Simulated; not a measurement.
# CH$_{2}$O: single-point calculation

System: CH$_{2}$O.
Method: RKS BLYP-D4/def2-TZVPPD.

The geometry comes from this level: PBE0-D4/def2-TZVP.

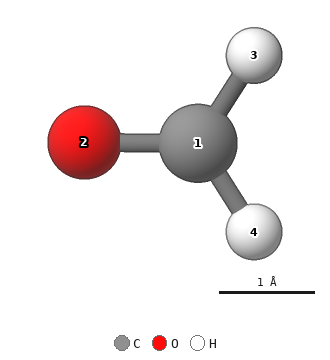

Figure 1. The structure (ball-and-stick view, seen on its broad side; atoms are numbered from 1 in the order of the input).

Key numbers

- outcome: converged
- total energy: −3116.5712 eV
- mean-field energy: −3116.5133 eV
- dispersion energy: −0.0579 eV
- SCF solution under orbital rotations: stable
- hardware: 4 threads of AMD EPYC, 15 GiB of memory available, shared host
- peak memory: 0.42 GiB

Input file
```yaml
crystal:
  periodic: [false, false, false]
  atoms:
    - {symbol: C, position_ang: [-0.157913, -0.207278, -1.373597]}
    - {symbol: O, position_ang: [-0.230668, 0.961177, -1.624044]}
    - {symbol: H, position_ang: [0.805687, -0.753503, -1.378698]}
    - {symbol: H, position_ang: [-1.051518, -0.816003, -1.132469]}
basis:
  gaussian: {orbitals: "def2-TZVPPD.json"}
hamiltonian: {xc: {name: BLYP}, dispersion: d4}
```

Command:
```bash
dft run in.yaml --threads 4 --pin off --events-out ev --progress --plain --max-ram 9574MiB
```

The program's output
```
Functional definition: BLYP
  name "BLYP"
  cite "Becke, Phys. Rev. A 38, 3098 (1988) doi:10.1103/PhysRevA.38.3098"
  cite "Lee, Yang & Parr, Phys. Rev. B 37, 785 (1988) doi:10.1103/PhysRevB.37.785"
  parameter beta = 0.0042
  parameter a = 0.04918
  parameter b = 0.132
  parameter c = 0.2533
  parameter d = 0.349
  exchange = b88_x(beta = beta)
  correlation = lyp_c(a = a, b = b, c = c, d = d)
476 factors; their error is unknown
mean field evaluation 1: about -3111.9624 eV, gradient 4.9e1 eV
mean field evaluation 2: about -3092.5833 eV, gradient 1.1e2 eV
mean field evaluation 4: about -3116.4428 eV, gradient 6.4e0 eV
mean field evaluation 8: about -3116.5278 eV, gradient 2.3e-2 eV
mean field evaluation 16: about -3116.5130 eV, gradient 4.9e-5 eV
mean field -3116.51301032 eV, -114.5297406809 hartree, gradient 4.9e-5 eV, S^2 0.000000; 0 other end points of the search recorded, 0 dependent functions left out
reference -3116.51328685 eV, -114.5297508430 hartree; 8, 8 occupied and 103, 103 virtual orbitals, 476 factors
Total energy: -3116.57120785 eV, -114.5318794006 hartree
```

Run time: the BLYP-D4/def2-TZVPPD run behind this (4 atoms in its input) needed 0.2 s (wall time) on 4 threads of AMD EPYC 9R45. The machine was shared, and the program was a development build.
